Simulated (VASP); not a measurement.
# Native point defects of MoS2, part 7 of 23

Aim: formation energies of the vacancies and antisites of MoS2, in the two limits of its composition. The start is a cell from a database of measured crystal structures.

VASP 6.6.1, plane waves and PAW; the level of theory is named at each step.

So far. Step 7 (Relaxing the atoms): The run ended after 5 ionic steps, 0.017 eV below its first step, once the forces on the free atoms met EDIFFG = -0.03. Step 7 (Relaxing the atoms): Energy at zero smearing: -32.95579 eV.

The database entry behind the starting cell differs from later determinations by our own check (about 0.3 % long), so it need not match the best structure at ambient conditions.

### Step 8. The defect cell, 53 atoms, charge 0, defect Mo vacancy

This step: PBE, no spin polarisation; plane waves and PAW (Mo, S) (VASP 6.6.1).

System of this step: Mo17S36. The cell holds 53 atoms: 17 Mo and 36 S. Its edges and angles: a = 9.551 Å, b = 9.551 Å, c = 13.764 Å, α = 90.0°, β = 90.0°, γ = 120.0°. It derives from MoS2. Nearest the centre at fractional (0.222, 0.111, 0.750): S47 at 2.38 Å, S29 at 2.41 Å, S48 at 2.42 Å, S45 at 2.42 Å, S27 at 2.44 Å, S30 at 2.46 Å, Mo4 at 3.15 Å, Mo1 at 3.18 Å.

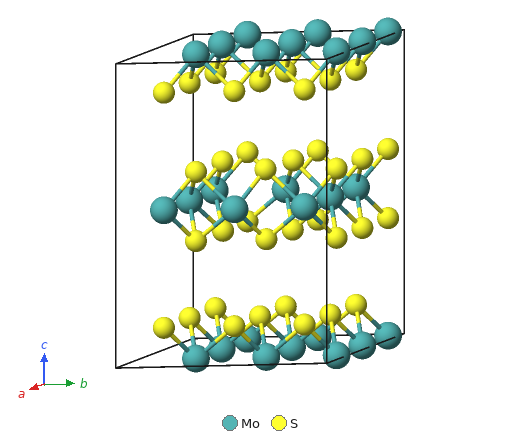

The cell of this step (molybdenum teal, sulfur yellow). Some periodic images of atoms are drawn too.

Atoms within 3.3 Å of the defect's centre start slightly displaced, with symmetry off, so that a distortion can develop. The atoms relax at the host's fixed cell.

Input file INCAR:

```
SYSTEM = Mo17S36
PREC = Normal
ENCUT = 300
EDIFF = 1E-05
NELM = 120
ISMEAR = 0
SIGMA = 0.05
LREAL = Auto
ALGO = Fast
GGA = PE
NBANDS = 200
LASPH = .TRUE.
LORBIT = 11
LWAVE = True
LCHARG = .TRUE.
NCORE = 8
IBRION = 2
NSW = 50
ISIF = 2
EDIFFG = -0.03
POTIM = 0.4
MAXMIX = 40
ISYM = 0
```

Input file POSCAR:

```
Mo17S36
1.0
    9.5509891260      0.0000000000      0.0000000000
   -4.7754945630      8.2713992145      0.0000000000
    0.0000000000      0.0000000000     13.7636035293
Mo S
17 36
Direct
    0.2223775800      0.4439653100      0.7513959000
    0.2215802900      0.7758349300      0.7507881500
    0.5613689800      0.1145461300      0.7484661000
    0.5504505300      0.4421838600      0.7500900800
    0.5555555600      0.7777777800      0.7500000000
    0.8856018100      0.1091371100      0.7493105700
    0.8888888900      0.4444444400      0.7500000000
    0.8919746800      0.7753651500      0.7507661700
    0.1111111100      0.2222222200      0.2500000000
    0.1111111100      0.5555555600      0.2500000000
    0.1111111100      0.8888888900      0.2500000000
    0.4444444400      0.2222222200      0.2500000000
    0.4444444400      0.5555555600      0.2500000000
    0.4444444400      0.8888888900      0.2500000000
    0.7777777800      0.2222222200      0.2500000000
    0.7777777800      0.5555555600      0.2500000000
    0.7777777800      0.8888888900      0.2500000000
    0.2222222200      0.1111111100      0.3635682000
    0.2222222200      0.4444444400      0.3635682000
    0.2222222200      0.7777777800      0.3635682000
    0.5555555600      0.1111111100      0.3635682000
    0.5555555600      0.4444444400      0.3635682000
    0.5555555600      0.7777777800      0.3635682000
    0.8888888900      0.1111111100      0.3635682000
    0.8888888900      0.4444444400      0.3635682000
    0.8888888900      0.7777777800      0.3635682000
    0.1148964900      0.2294848100      0.8639791100
    0.1111111100      0.5555555600      0.8635682000
    0.1082411100      0.8911753600      0.8648349400
    0.4471422400      0.2194853000      0.8672498800
    0.4444444400      0.5555555600      0.8635682000
    0.4444444400      0.8888888900      0.8635682000
    0.7777777800      0.2222222200      0.8635682000
    0.7777777800      0.5555555600      0.8635682000
    0.7777777800      0.8888888900      0.8635682000
    0.2222222200      0.1111111100      0.1364318000
    0.2222222200      0.4444444400      0.1364318000
    0.2222222200      0.7777777800      0.1364318000
    0.5555555600      0.1111111100      0.1364318000
    0.5555555600      0.4444444400      0.1364318000
    0.5555555600      0.7777777800      0.1364318000
    0.8888888900      0.1111111100      0.1364318000
    0.8888888900      0.4444444400      0.1364318000
    0.8888888900      0.7777777800      0.1364318000
    0.1146359600      0.2270187200      0.6364014700
    0.1111111100      0.5555555600      0.6364318000
    0.1059098000      0.8933452700      0.6371720600
    0.4464487400      0.2235686500      0.6372660800
    0.4444444400      0.5555555600      0.6364318000
    0.4444444400      0.8888888900      0.6364318000
    0.7777777800      0.2222222200      0.6364318000
    0.7777777800      0.5555555600      0.6364318000
    0.7777777800      0.8888888900      0.6364318000
```

Input file KPOINTS:

```
Automatic mesh
0
Gamma
2 2 1
0 0 0
```

The projector-augmented-wave data sets are Mo and S (PBE family, release 64).

Command:

```sh
mpirun -np 8 vasp_std
```

What it wrote:

```text
[banner, memory and clock lines left out]
running    8 mpi-ranks, on    1 nodes
 distrk:  each k-point on    8 cores,    1 groups
 distr:  one band on    8 cores,    1 groups

 POSCAR found type information on POSCAR MoS
 POSCAR found :  2 types and      53 ions
 [... a notice as in an earlier step ...]

 LDA part: xc-table for (Slater+PW92), standard interpolation
 POSCAR, INCAR and KPOINTS ok, starting setup
 FFT: planning ... GRIDC
 FFT: planning ... GRID_SOFT
 FFT: planning ... GRID
 WAVECAR not read
 entering main loop
       N       E                     dE             d eps       ncg     rms          rms(c)
DAV:   1     0.131482147557E+04    0.13148E+04   -0.10199E+05  1624   0.897E+02
DAV:   2    -0.260618690918E+03   -0.15754E+04   -0.15024E+04  2000   0.223E+02
DAV:   3    -0.398218001536E+03   -0.13760E+03   -0.13517E+03  2032   0.654E+01
DAV:   4    -0.403470943634E+03   -0.52529E+01   -0.52282E+01  2280   0.133E+01
DAV:   5    -0.403581262553E+03   -0.11032E+00   -0.11002E+00  2136   0.206E+00    0.106E+02
RMM:   6    -0.383113808586E+03    0.20467E+02   -0.19472E+02  1732   0.192E+01    0.351E+01
RMM:   7    -0.378551316562E+03    0.45625E+01   -0.54365E+01  1608   0.119E+01    0.323E+01
RMM:   8    -0.374143758100E+03    0.44076E+01   -0.16312E+01  1617   0.736E+00    0.738E+00
RMM:   9    -0.373836607324E+03    0.30715E+00   -0.55508E+00  1736   0.375E+00    0.334E+00
RMM:  10    -0.373799383823E+03    0.37224E-01   -0.12859E+00  1826   0.177E+00    0.243E+00
RMM:  11    -0.373767167517E+03    0.32216E-01   -0.37396E-01  1715   0.919E-01    0.150E+00
RMM:  12    -0.373745808559E+03    0.21359E-01   -0.15435E-01  1732   0.571E-01    0.752E-01
RMM:  13    -0.373747837299E+03   -0.20287E-02   -0.44985E-02  1887   0.294E-01    0.540E-01
RMM:  14    -0.373745068395E+03    0.27689E-02   -0.10973E-02  1760   0.144E-01    0.303E-01
RMM:  15    -0.373745223281E+03   -0.15489E-03   -0.56384E-03  1778   0.101E-01    0.181E-01
RMM:  16    -0.373745103223E+03    0.12006E-03   -0.18018E-03  1850   0.612E-02    0.100E-01
RMM:  17    -0.373745109593E+03   -0.63703E-05   -0.77624E-04  1708   0.421E-02    0.521E-02
RMM:  18    -0.373745122590E+03   -0.12997E-04   -0.31018E-04  1773   0.261E-02    0.411E-02
RMM:  19    -0.373745119785E+03    0.28048E-05   -0.63532E-05  1390   0.139E-02
   1 F= -.37374512E+03 E0= -.37372107E+03  d E =-.373745E+03
 curvature:   0.00 expect dE= 0.000E+00 dE for cont linesearch  0.000E+00
 trial: gam= 0.00000 g(F)=  0.478E+00 g(S)=  0.000E+00 ort = 0.000E+00 (trialstep = 0.100E+01)
 search vector abs. value=  0.478E+00
 bond charge predicted
       N       E                     dE             d eps       ncg     rms          rms(c)
DAV:   1    -0.373948084050E+03   -0.20296E+00   -0.44351E+01  1648   0.102E+01    0.412E+00
RMM:   2    -0.374028009233E+03   -0.79925E-01   -0.85553E-01  1606   0.173E+00    0.231E+00
RMM:   3    -0.374022065754E+03    0.59435E-02   -0.21798E-01  1680   0.793E-01    0.118E+00
RMM:   4    -0.374013291896E+03    0.87739E-02   -0.55442E-02  1725   0.367E-01    0.913E-01
RMM:   5    -0.374010664169E+03    0.26277E-02   -0.20303E-02  1673   0.211E-01    0.535E-01
RMM:   6    -0.374011825096E+03   -0.11609E-02   -0.14416E-02  1671   0.169E-01    0.431E-01
RMM:   7    -0.374009206868E+03    0.26182E-02   -0.32930E-03  1660   0.937E-02    0.107E-01
RMM:   8    -0.374009086235E+03    0.12063E-03   -0.16427E-03  1876   0.486E-02    0.685E-02
RMM:   9    -0.374009069678E+03    0.16557E-04   -0.44321E-04  1729   0.269E-02    0.407E-02
RMM:  10    -0.374009057818E+03    0.11860E-04   -0.12892E-04  1596   0.168E-02    0.137E-02
RMM:  11    -0.374009058550E+03   -0.73220E-06   -0.39804E-05  1178   0.922E-03
   2 F= -.37400906E+03 E0= -.37398524E+03  d E =-.263939E+00
[... from here on, the cycles between the ionic steps are left out ...]
   3 F= -.37401091E+03 E0= -.37398718E+03  d E =-.265795E+00
   4 F= -.37403871E+03 E0= -.37401457E+03  d E =-.277948E-01
   5 F= -.37404266E+03 E0= -.37401837E+03  d E =-.317448E-01
   6 F= -.37404888E+03 E0= -.37402450E+03  d E =-.621664E-02
   7 F= -.37404965E+03 E0= -.37402525E+03  d E =-.698843E-02
   8 F= -.37405216E+03 E0= -.37402788E+03  d E =-.251282E-02
   9 F= -.37405258E+03 E0= -.37402837E+03  d E =-.293566E-02
  10 F= -.37405378E+03 E0= -.37402960E+03  d E =-.119511E-02
  11 F= -.37405400E+03 E0= -.37402986E+03  d E =-.142005E-02
  12 F= -.37405467E+03 E0= -.37403052E+03  d E =-.665117E-03
  13 F= -.37405466E+03 E0= -.37403050E+03  d E =-.655491E-03
 curvature:  -1.55 expect dE=-0.536E-03 dE for cont linesearch -0.132E-05
 trial: gam= 0.30320 g(F)=  0.346E-03 g(S)=  0.000E+00 ort = 0.444E-04 (trialstep = 0.128E+01)
 search vector abs. value=  0.586E-03
 bond charge predicted
       N       E                     dE             d eps       ncg     rms          rms(c)
DAV:   1    -0.374054847714E+03   -0.18706E-03   -0.63591E-02  1632   0.397E-01    0.123E-01
RMM:   2    -0.374054943645E+03   -0.95931E-04   -0.14686E-03  1591   0.716E-02    0.827E-02
RMM:   3    -0.374054978505E+03   -0.34860E-04   -0.36968E-04  1592   0.309E-02    0.101E-01
RMM:   4    -0.374054966285E+03    0.12220E-04   -0.72021E-05  1374   0.131E-02    0.847E-02
RMM:   5    -0.374054952375E+03    0.13911E-04   -0.34670E-05  1185   0.862E-03    0.698E-02
RMM:   6    -0.374054946750E+03    0.56245E-05   -0.25684E-05  1067   0.725E-03
  14 F= -.37405495E+03 E0= -.37403078E+03  d E =-.288013E-03
 trial-energy change:   -0.000288  1 .order   -0.000346   -0.000462   -0.000230
 step:   2.5551(harm=  2.5551)  dis= 0.00280  next Energy=  -374.055118 (dE=-0.459E-03)
 reached required accuracy - stopping structural energy minimisation
 writing wavefunctions
```

Elapsed: 2.9 min, on 8 MPI ranks of Intel Xeon 6975P-C (Granite Rapids), shared host; peak memory 1.2 GiB.

Parts of OUTCAR (step 8):

```text
   k-points           NKPTS =      4   k-points in BZ     NKDIM =      4   number of bands    NBANDS=    200

   NELECT =     318.0000    total number of electrons

 E-fermi :   4.1135

 k-point     1 :       0.0000    0.0000    0.0000
  band No.  band energies     occupation
    ...
    155       3.6819      2.00000
    156       3.6829      2.00000
    157       3.7840      2.00000
    158       4.1185      0.88807
    159       4.1206      0.84009
    160       4.4362      0.00000
    161       4.4629      0.00000
    162       4.4807      0.00000
    163       5.3535      0.00000
    164       5.3535      0.00000
    ...

  Total        0.0550539     -0.4502258     -1.5320844      0.0442105     -0.0459297      0.0023801
  in kB        0.0811221     -0.6634092     -2.2575314      0.0651443     -0.0676775      0.0035071
  external PRESSURE =      -0.9466061 kB  Pullay stress =       0.0000000 kB

 POSITION                                       TOTAL-FORCE (eV/Angst)
 -----------------------------------------------------------------------------------
     -0.02535      3.65462     10.32658         0.010655     -0.003559      0.002216
     -1.62571      6.43769     10.32663         0.010195      0.001318      0.005394
      4.76834      0.94856     10.32737        -0.010145     -0.002318      0.006310
      3.20542      3.65040     10.32715        -0.008752      0.014045     -0.000167
      1.59137      6.43367     10.32568         0.002408      0.004836      0.005686
      7.97132      0.94701     10.32257        -0.002969     -0.007283      0.007353
      6.36655      3.68217     10.32498         0.002414     -0.004895      0.010276
      4.80149      6.43328     10.32718         0.003863      0.007822      0.001826
      0.00005      1.83768      3.44133         0.000160     -0.000229     -0.002765
     -1.59179      4.59527      3.44125        -0.000636     -0.000532     -0.001565
     -3.18410      7.35265      3.44115         0.001427     -0.000725      0.000608
      3.18254      1.83742      3.44116        -0.000041      0.000068     -0.001546
      1.59169      4.59460      3.44123         0.000385     -0.000843     -0.001377
     -0.00061      7.35257      3.44130        -0.000901      0.000360     -0.001346
      6.36827      1.83746      3.44132         0.000319     -0.000300     -0.002497
      4.77541      4.59630      3.44121         0.000065      0.000340     -0.002151
      3.18459      7.35288      3.44125        -0.000292     -0.000133     -0.002085
      1.59103      0.91858      5.00469         0.000451     -0.000258      0.001825
     -0.00012      3.67516      5.00442         0.000015      0.001346      0.002649
     -1.59280      6.43373      5.00447        -0.000021     -0.000119      0.001429
      4.77510      0.91938      5.00399         0.000209     -0.000383      0.001801
      3.18376      3.67568      5.00392        -0.000209      0.000152      0.002142
      1.59237      6.43359      5.00346         0.001192      0.000534      0.001442
      7.96024      0.91881      5.00484        -0.000879     -0.000218      0.001880
[...]
-----------------------------------------------------------------------------------
    total drift:                                0.000571      0.009104     -0.022443

  FREE ENERGIE OF THE ION-ELECTRON SYSTEM (eV)
  ---------------------------------------------------
  free  energy   TOTEN  =      -374.0549467504 eV

  energy  without entropy=     -374.0066048663  energy(sigma->0) =     -374.03077581

[... 4 parts as in an earlier step ...]

[... 8 further parts left out ...]
```

Relaxation path:

```
step  energy less that of the first step (eV)  largest force (eV/Å)
   1                                   0.0000                1.4207
   2                                  -0.2639                0.4102
   3                                  -0.2658                0.3624
   4                                  -0.2936                0.1809
   5                                  -0.2975                0.1997
   6                                  -0.3038                0.0910
   7                                  -0.3045                0.1058
   8                                  -0.3070                0.0577
   9                                  -0.3075                0.0509
  10                                  -0.3087                0.0342
  11                                  -0.3089                0.0529
  12                                  -0.3095                0.0367
  13                                  -0.3095                0.0364
  14                                  -0.3098                0.0188
```

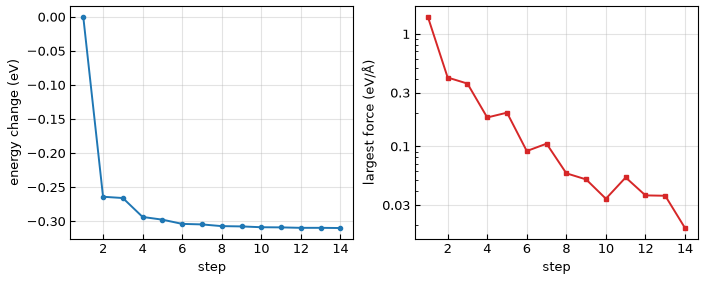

Energy and largest force along the relaxation.

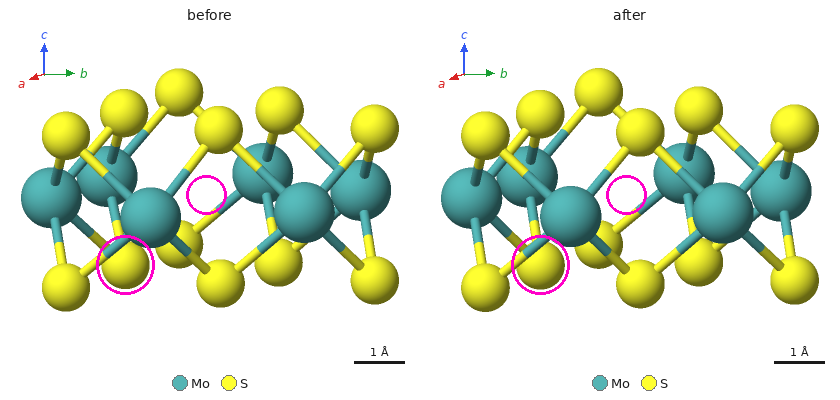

Before and after: the atoms that start within 5 Å of the centre. S47, which moves most, is ringed if it is among them. A ring with no atom in it marks the empty centre.

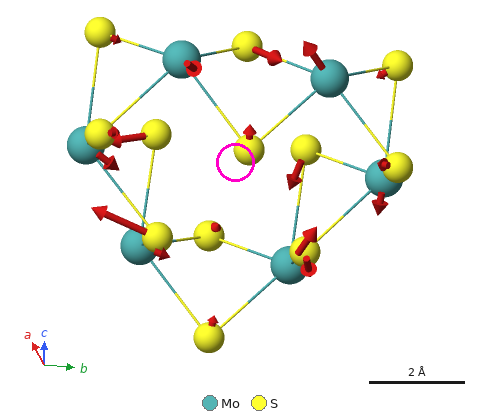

Displacements in the relaxation near the centre, exaggerated; the longest in the cell stands for 0.09 Å. A ring marks the centre wherever it is empty.

The atoms that moved most (Å):

```
atom      dx      dy      dz  length
 S47   0.066  -0.063   0.013   0.092
 S30   0.007   0.047  -0.051   0.070
 S29   0.034  -0.051  -0.026   0.066
 Mo4   0.060  -0.007   0.003   0.060
 Mo6   0.034   0.044   0.009   0.057
 Mo3  -0.046   0.001   0.026   0.053
 S45  -0.049  -0.013   0.012   0.052
 S27  -0.035  -0.034  -0.017   0.052
```

Numbers from this step:

- electronic cycles: 108
- electrons: 318
- free energy (TOTEN): -374.0549 eV
- energy at zero smearing: -374.0308 eV
- Fermi energy: 4.114 eV

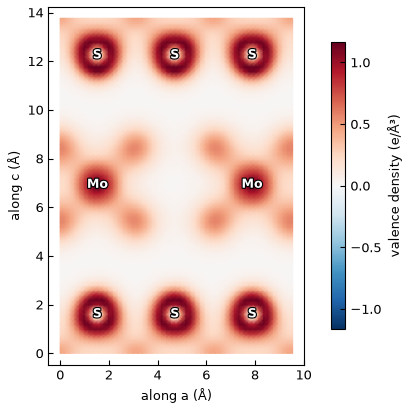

Valence density in the ac plane at fractional y = 0.111, through the centre, with atoms of Mo and S within 0.45 Å of it. It is the smooth field of the valence electrons, not physical close to the nuclei.

The run ended after 14 ionic steps, 0.310 eV below its first step, once the forces on the free atoms met EDIFFG = -0.03.

The 6 first neighbours (S) lie 2.41 Å from the site in the perfect crystal and 2.44 Å on average after the relaxation (+0.9 %).

Levels at the Fermi energy are partly filled: the carrier is shared among close levels or spread over a band.

(Part 7 of 23 ends here.)

[Lines on the potential files, build, host, timing and source positions are cut from VASP's logs without a mark.]

[Logs are printed without paths, hosts, clocks, repeated set-up lines and the standing remarks that a program may print on its own settings, such as how far it seeks lower states.]

[Hosts, paths, dates, database ids (printed as entryN), source tags and the programs' standing remarks are cut or masked in the printed files.]

[Runs that stopped without an error message from VASP are left out.]

[In band tables of VASP the shares of atoms and orbitals are scaled to a sum of 1 inside the atoms' spheres.]
